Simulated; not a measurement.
# Molecular dynamics of C2H3FSi (part 1 of 2)

- system: C2H3FSi, SMILES FC#C[SiH3]
- method: RKS PBE/6-31G*

The geometry comes from this level: PBE0-D4/def2-TZVP. Figures and captions count atoms from 1; the log counts them from 0 in places.

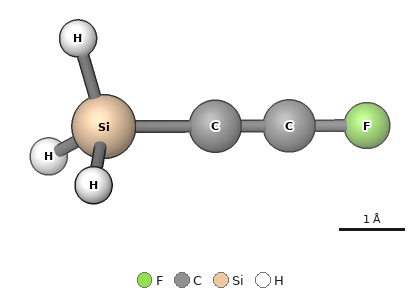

*The input geometry (ball-and-stick view, seen at a tilt).*

Results in brief

- outcome: finished
- mean temperature over the second half: 1421 K
- trajectory: 30 steps, 30 fs
- ensemble: nvt_langevin
- temperature in the input: 1500 K
- time step: 1 fs
- potential energy (last step): −12703.6643 eV
- SCF solution under orbital rotations (last step): stable
- largest force (length of the vector) (last step): 2.314 eV/Å
- dipole moment (last step): 0.57 D
- hardware: 2 threads of Arm Neoverse V1, 23 GiB of memory available, shared host
- wall time: 27 s (CPU time 51 s)
- peak memory: 0.34 GiB

Notes

So short a trajectory is not equilibrated. The logged temperature at the start can lie below the typed one, since it is counted over all degrees of freedom.

The input
```yaml
crystal:
  periodic: [false, false, false]
  atoms:
    - {symbol: F, position_ang: [1.794672, -2.320109, 1.288820]}
    - {symbol: C, position_ang: [1.086379, -1.404167, 0.774948]}
    - {symbol: C, position_ang: [0.412611, -0.535084, 0.286915]}
    - {symbol: Si, position_ang: [-0.601281, 0.779601, -0.448972]}
    - {symbol: H, position_ang: [-1.519599, 0.191267, -1.454454]}
    - {symbol: H, position_ang: [-1.392727, 1.446431, 0.613759]}
    - {symbol: H, position_ang: [0.281145, 1.774160, -1.106716]}
basis:
  gaussian: {orbitals: "6-31G*"}
hamiltonian: {xc: {name: PBE}}
md: {timestep: 1 fs, n_steps: 30, ensemble: nvt_langevin, temperature: 1500, initial_velocities: maxwell_boltzmann, friction: 0.01, seed: 441}
```

Command:
```bash
dft run in.yaml --threads 2 --pin off --events-out ev --progress --plain --max-ram 4352MiB
```

Log
```
Functional definition: PBE
  name "PBE"
  cite "Perdew, Burke & Ernzerhof, Phys. Rev. Lett. 77, 3865 (1996) doi:10.1103/PhysRevLett.77.3865"
  parent pbe
  parameter kappa = 0.804
  parameter beta = 0.06672455060314922
  exchange = pbe_x(kappa = kappa, mu = beta*pi^2/3)
  correlation = pbe_c(beta = beta)
788 factors; their error is unknown
mean field evaluation 1: about -12698.2480 eV, gradient 5.1e1 eV
mean field evaluation 2: about -12676.6515 eV, gradient 9.9e1 eV
mean field evaluation 4: about -12704.4203 eV, gradient 6.6e0 eV
mean field evaluation 8: about -12704.5413 eV, gradient 1.2e-1 eV
mean field evaluation 16: about -12704.4821 eV, gradient 2.0e-5 eV
mean field -12704.48208323 eV, -466.8811051516 hartree, gradient 2.0e-5 eV, S^2 0.000000; 0 other end points of the search recorded, 0 dependent functions left out
the calculation of the forces begins
reference -12704.48211263 eV, -466.8811062319 hartree; 19, 19 occupied and 51, 51 virtual orbitals, 788 factors
md step     0: t =     0.00 fs  T =  1285.7 K  F+E_penalty+E_count = -12704.48208323 eV  E_kin = 1.163340 eV  (26 SCF iters)
these checks for a lower state are left out or cut short: starts, cluster_reference, orbital_swaps, neighbouring_geometries, increment
788 factors; their error is unknown
mean field -12704.44828897 eV, -466.8798632353 hartree, gradient 2.6e-5 eV, S^2 0.000000; 0 other end points of the search recorded, 0 dependent functions left out
the calculation of the forces begins
reference -12704.44831837 eV, -466.8798643157 hartree; 19, 19 occupied and 51, 51 virtual orbitals, 788 factors
md step     1: t =     1.00 fs  T =  1308.2 K  F+E_penalty+E_count = -12704.44828897 eV  E_kin = 1.183730 eV  (28 SCF iters)
[... from here on the SCF iterations and repeated set-up lines of each step are left out, up to the last step ...]
md step     2: t =     2.00 fs  T =  1295.6 K  F+E_penalty+E_count = -12704.34427736 eV  E_kin = 1.172256 eV  (29 SCF iters)
md step     3: t =     3.00 fs  T =  1310.7 K  F+E_penalty+E_count = -12704.23885817 eV  E_kin = 1.185923 eV  (29 SCF iters)
md step     4: t =     4.00 fs  T =  1331.6 K  F+E_penalty+E_count = -12704.16948313 eV  E_kin = 1.204896 eV  (29 SCF iters)
md step     5: t =     5.00 fs  T =  1338.1 K  F+E_penalty+E_count = -12704.12123063 eV  E_kin = 1.210739 eV  (29 SCF iters)
md step     6: t =     6.00 fs  T =  1167.2 K  F+E_penalty+E_count = -12704.05991351 eV  E_kin = 1.056099 eV  (30 SCF iters)
md step     7: t =     7.00 fs  T =  1030.4 K  F+E_penalty+E_count = -12703.96401232 eV  E_kin = 0.932365 eV  (29 SCF iters)
md step     8: t =     8.00 fs  T =   998.7 K  F+E_penalty+E_count = -12703.83556034 eV  E_kin = 0.903604 eV  (30 SCF iters)
md step     9: t =     9.00 fs  T =   907.1 K  F+E_penalty+E_count = -12703.71432922 eV  E_kin = 0.820749 eV  (30 SCF iters)
md step    10: t =    10.00 fs  T =  1066.6 K  F+E_penalty+E_count = -12703.64018375 eV  E_kin = 0.965057 eV  (30 SCF iters)
md step    11: t =    11.00 fs  T =  1200.2 K  F+E_penalty+E_count = -12703.63551096 eV  E_kin = 1.085954 eV  (29 SCF iters)
md step    12: t =    12.00 fs  T =  1280.5 K  F+E_penalty+E_count = -12703.69584520 eV  E_kin = 1.158650 eV  (29 SCF iters)
md step    13: t =    13.00 fs  T =  1246.9 K  F+E_penalty+E_count = -12703.79690395 eV  E_kin = 1.128262 eV  (29 SCF iters)
md step    14: t =    14.00 fs  T =  1333.6 K  F+E_penalty+E_count = -12703.92699057 eV  E_kin = 1.206670 eV  (29 SCF iters)
md step    15: t =    15.00 fs  T =  1563.4 K  F+E_penalty+E_count = -12704.04604656 eV  E_kin = 1.414604 eV  (29 SCF iters)
md step    16: t =    16.00 fs  T =  1558.8 K  F+E_penalty+E_count = -12704.09223771 eV  E_kin = 1.410401 eV  (29 SCF iters)
md step    17: t =    17.00 fs  T =  1656.1 K  F+E_penalty+E_count = -12704.05705010 eV  E_kin = 1.498508 eV  (27 SCF iters)
md step    18: t =    18.00 fs  T =  1523.4 K  F+E_penalty+E_count = -12703.98508855 eV  E_kin = 1.378417 eV  (30 SCF iters)
md step    19: t =    19.00 fs  T =  1645.0 K  F+E_penalty+E_count = -12703.94176701 eV  E_kin = 1.488393 eV  (30 SCF iters)
md step    20: t =    20.00 fs  T =  1547.5 K  F+E_penalty+E_count = -12703.95218035 eV  E_kin = 1.400230 eV  (30 SCF iters)
md step    21: t =    21.00 fs  T =  1465.4 K  F+E_penalty+E_count = -12703.98173777 eV  E_kin = 1.325959 eV  (30 SCF iters)
md step    22: t =    22.00 fs  T =  1404.6 K  F+E_penalty+E_count = -12703.97153813 eV  E_kin = 1.270871 eV  (29 SCF iters)
md step    23: t =    23.00 fs  T =  1498.7 K  F+E_penalty+E_count = -12703.90331732 eV  E_kin = 1.356041 eV  (30 SCF iters)
md step    24: t =    24.00 fs  T =  1478.6 K  F+E_penalty+E_count = -12703.78230339 eV  E_kin = 1.337872 eV  (30 SCF iters)
md step    25: t =    25.00 fs  T =  1340.2 K  F+E_penalty+E_count = -12703.64203222 eV  E_kin = 1.212620 eV  (30 SCF iters)
md step    26: t =    26.00 fs  T =  1238.4 K  F+E_penalty+E_count = -12703.51720284 eV  E_kin = 1.120538 eV  (30 SCF iters)
md step    27: t =    27.00 fs  T =  1132.3 K  F+E_penalty+E_count = -12703.47205058 eV  E_kin = 1.024523 eV  (30 SCF iters)
md step    28: t =    28.00 fs  T =  1188.0 K  F+E_penalty+E_count = -12703.51963717 eV  E_kin = 1.074908 eV  (31 SCF iters)
md step    29: t =    29.00 fs  T =  1221.2 K  F+E_penalty+E_count = -12703.60266809 eV  E_kin = 1.104930 eV  (31 SCF iters)
these checks for a lower state are left out or cut short: starts, cluster_reference, orbital_swaps, neighbouring_geometries, increment
788 factors; their error is unknown
mean field -12703.66424663 eV, -466.8510502106 hartree, gradient 1.6e-5 eV, S^2 0.000000; 0 other end points of the search recorded, 0 dependent functions left out
the calculation of the forces begins
reference -12703.66427595 eV, -466.8510512882 hartree; 19, 19 occupied and 51, 51 virtual orbitals, 788 factors
788 factors; their error is unknown
mean field evaluation 256: about -12703.7274 eV, gradient 1.0e-1 eV
mean field -12703.66424663 eV, -466.8510502106 hartree, gradient 1.9e-5 eV, S^2 0.000000; 1 other end points of the search recorded, 0 dependent functions left out
the calculation of the forces begins
reference -12703.66427595 eV, -466.8510512882 hartree; 19, 19 occupied and 51, 51 virtual orbitals, 788 factors
md step    30: t =    30.00 fs  T =  1275.1 K  F+E_penalty+E_count = -12703.66424663 eV  E_kin = 1.153710 eV  (29 SCF iters)
```

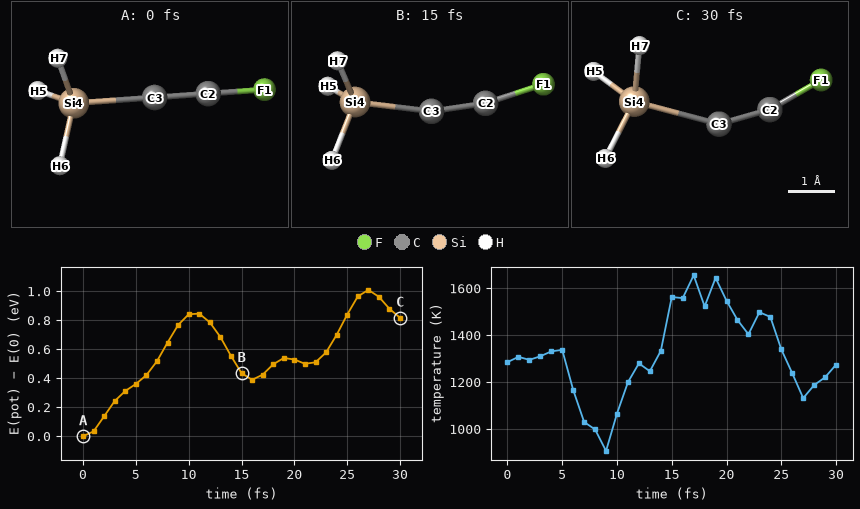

*Frames of the molecular dynamics (ball-and-stick, seen at a tilt) above the curves, on which the letters mark them.*

The trajectory kept here has 31 frames over 30 fs. The temperature starts at 1286 K, ranges from 907 to 1656 K and averages 1421 K over the second half. The potential energy ends 0.818 eV above its first value. After an unweighted best fit of the last frame on the first, the root-mean-square displacement is 0.36 Å.

```
Total energy: -12703.66427595 eV, -466.8510512882 hartree
Atom 0 at     2.044746    -2.151238     0.785070 Å, force    -0.450411    -0.790982     0.254608 eV/Å
Atom 1 at     0.879710    -1.594263     0.651792 Å, force     0.948685     1.077337    -0.153028 eV/Å
Atom 2 at     0.115147    -0.625851     0.572451 Å, force    -0.885539     1.281593    -1.654449 eV/Å
Atom 3 at    -0.516444     0.955352    -0.410188 Å, force     1.547523    -0.939241     1.441904 eV/Å
Atom 4 at    -0.896643     0.929103    -1.822550 Å, force    -0.524013    -0.732458    -0.598337 eV/Å
Atom 5 at    -1.633386     1.503865     0.401032 Å, force     0.002273     0.358777     0.014780 eV/Å
Atom 6 at     0.751920     1.822493    -0.636487 Å, force    -0.638517    -0.255025     0.694522 eV/Å
Dipole moment:     0.003706     0.047363    -0.109807 e Å
```

Trajectory as extended XYZ (Å, eV, eV/Å), 28 of the 31 frames kept, from step=0 to step=30
```
7
Properties=species:S:1:pos:R:3:forces:R:3 step=0 time_fs=0.0 energy=-12704.48208 temperature=1285.7
F     1.7947   -2.3201    1.2888    0.6783  -0.8754   0.4912
C     1.0864   -1.4042    0.7749    0.5680  -0.7365   0.4128
C     0.4126   -0.5351    0.2869   -1.1581   1.4990  -0.8403
Si   -0.6013    0.7796   -0.4490    0.1604  -0.2093   0.1166
H    -1.5196    0.1913   -1.4545   -0.1961  -0.0596  -0.2021
H    -1.3927    1.4464    0.6138   -0.1738   0.1619   0.1626
H     0.2811    1.7742   -1.1067    0.1214   0.2198  -0.1409
7
Properties=species:S:1:pos:R:3:forces:R:3 step=1 time_fs=1.0 energy=-12704.44829 temperature=1308.2
F     1.8010   -2.3208    1.2784    0.7560  -1.0240   0.5615
C     1.0745   -1.4167    0.7767   -0.5144   0.7511  -0.4038
C     0.3928   -0.5287    0.2898    0.1576  -0.1082   0.0765
Si   -0.5915    0.7852   -0.4465   -0.8401  -0.9198   0.1798
H    -1.5137    0.1421   -1.4523    0.0632   0.2521   0.0040
H    -1.3888    1.4313    0.6177   -0.2828   0.2181   0.2087
H     0.2708    1.7707   -1.0385    0.6605   0.8308  -0.6266
7
Properties=species:S:1:pos:R:3:forces:R:3 step=2 time_fs=2.0 energy=-12704.34428 temperature=1295.6
F     1.8083   -2.3217    1.2675    0.7790  -1.0939   0.5862
C     1.0626   -1.4287    0.7776   -1.3838   1.9685  -1.0386
C     0.3723   -0.5231    0.2933    1.3176  -1.5241   0.8755
Si   -0.5809    0.7909   -0.4442   -1.7690  -1.4323   0.1961
H    -1.5025    0.0893   -1.4522    0.2916   0.5753   0.1851
H    -1.3931    1.4220    0.6216   -0.3049   0.2089   0.1522
H     0.2693    1.7762   -0.9817    1.0695   1.2976  -0.9565
7
Properties=species:S:1:pos:R:3:forces:R:3 step=3 time_fs=3.0 energy=-12704.23886 temperature=1310.7
F     1.8157   -2.3237    1.2562    0.5879  -0.9115   0.4730
C     1.0480   -1.4375    0.7762   -1.6456   2.4263  -1.2383
C     0.3527   -0.5189    0.2984    2.0728  -2.4056   1.3757
Si   -0.5697    0.7961   -0.4425   -2.4302  -1.5690   0.2067
H    -1.4850    0.0341   -1.4455    0.4300   0.8613   0.2722
H    -1.4005    1.4195    0.6283   -0.2438   0.1345  -0.0027
H     0.2732    1.7967   -0.9354    1.2288   1.4639  -1.0866
7
Properties=species:S:1:pos:R:3:forces:R:3 step=4 time_fs=4.0 energy=-12704.16948 temperature=1331.6
F     1.8250   -2.3267    1.2446    0.1308  -0.4425   0.2118
C     1.0306   -1.4422    0.7731   -1.2766   2.1165  -1.0327
C     0.3344   -0.5165    0.3041    2.4418  -2.7721   1.6047
Si   -0.5591    0.8006   -0.4406   -2.7702  -1.2689   0.1458
H    -1.4679   -0.0188   -1.4326    0.5212   1.1122   0.3025
H    -1.4116    1.4198    0.6391   -0.1134   0.0214  -0.2216
H     0.2828    1.8332   -0.9000    1.0664   1.2334  -1.0104
7
Properties=species:S:1:pos:R:3:forces:R:3 step=6 time_fs=6.0 energy=-12704.05991 temperature=1167.2
F     1.8475   -2.3335    1.2172   -1.0853   0.7412  -0.3977
C     0.9934   -1.4422    0.7629    0.5198   0.2156  -0.0306
C     0.3028   -0.5161    0.3168    2.2930  -2.3462   1.4785
Si   -0.5412    0.8083   -0.4369   -2.4674   0.1686  -0.2047
H    -1.4340   -0.0933   -1.3944    0.5424   1.4033   0.1872
H    -1.4295    1.4192    0.6535    0.0988  -0.1003  -0.5228
H     0.3326    1.9332   -0.8686    0.0986  -0.0822  -0.5099
7
Properties=species:S:1:pos:R:3:forces:R:3 step=7 time_fs=7.0 energy=-12703.96401 temperature=1030.4
F     1.8578   -2.3349    1.2029   -1.6335   1.2282  -0.6322
C     0.9746   -1.4401    0.7562    1.6785  -1.0692   0.5978
C     0.2903   -0.5180    0.3241    1.8137  -1.6200   1.1686
Si   -0.5352    0.8102   -0.4357   -2.1103   0.8878  -0.3231
H    -1.4096   -0.1107   -1.3793    0.4590   1.4214   0.0626
H    -1.4357    1.4188    0.6545    0.1547  -0.1204  -0.5994
H     0.3644    1.9841   -0.8644   -0.3620  -0.7277  -0.2743
7
Properties=species:S:1:pos:R:3:forces:R:3 step=8 time_fs=8.0 energy=-12703.83556 temperature=998.7
F     1.8676   -2.3357    1.1874   -2.1147   1.6322  -0.8135
C     0.9570   -1.4370    0.7492    2.8758  -2.4254   1.2243
C     0.2798   -0.5196    0.3318    1.1875  -0.7146   0.7926
Si   -0.5296    0.8120   -0.4348   -1.7909   1.5009  -0.3314
H    -1.3794   -0.1143   -1.3685    0.3200   1.3572  -0.1020
H    -1.4415    1.4243    0.6516    0.2054  -0.1511  -0.6612
H     0.3940    2.0290   -0.8616   -0.6831  -1.1992  -0.1089
```
